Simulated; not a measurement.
# Relaxation around Cu on the Zn site in ZnO

Cu on the Zn site in ZnO, a crystal with space group P6₃mc: charge state −1, in a supercell of 72 atoms. The atoms were relaxed with r²SCAN.

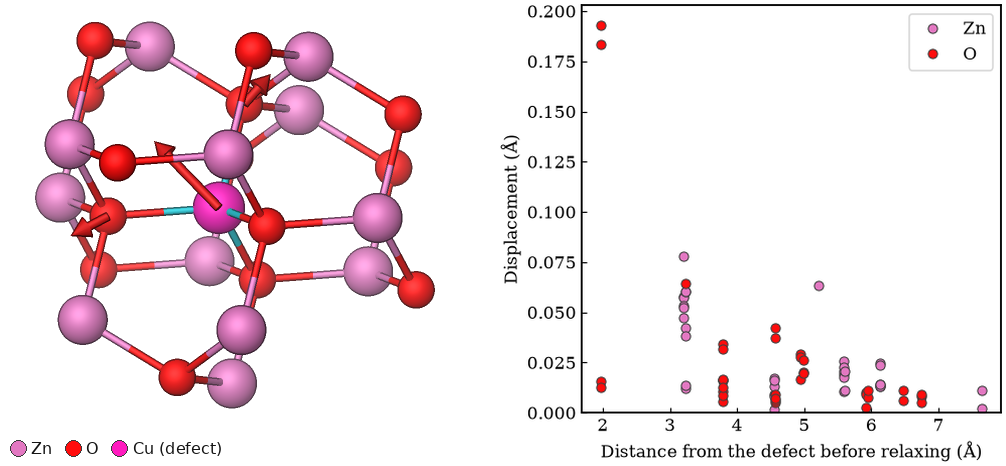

Left: the surroundings of the defect before relaxing, with arrows 4 times as long as the displacements. Right: how far each other atom moves.

The nearest neighbours of the Cu atom are four O. Some of them move toward it and others away: O from 1.97–1.98 Å to 1.94–2.25 Å. Cu itself leaves the site's centre by 0.42 Å. The largest displacement of another atom is 0.19 Å; beyond 4.9 Å, half the shortest distance between a defect and its periodic image, no atom moves by more than 0.07 Å.

Cost of the run (relaxation of atoms, r2SCAN, Zn35CuO36, 72 atoms, charge -1, k-mesh 1×1×1, cutoff 500 eV): 2.5 min of wall time on 8 threads of Arm Neoverse V2, shared host.
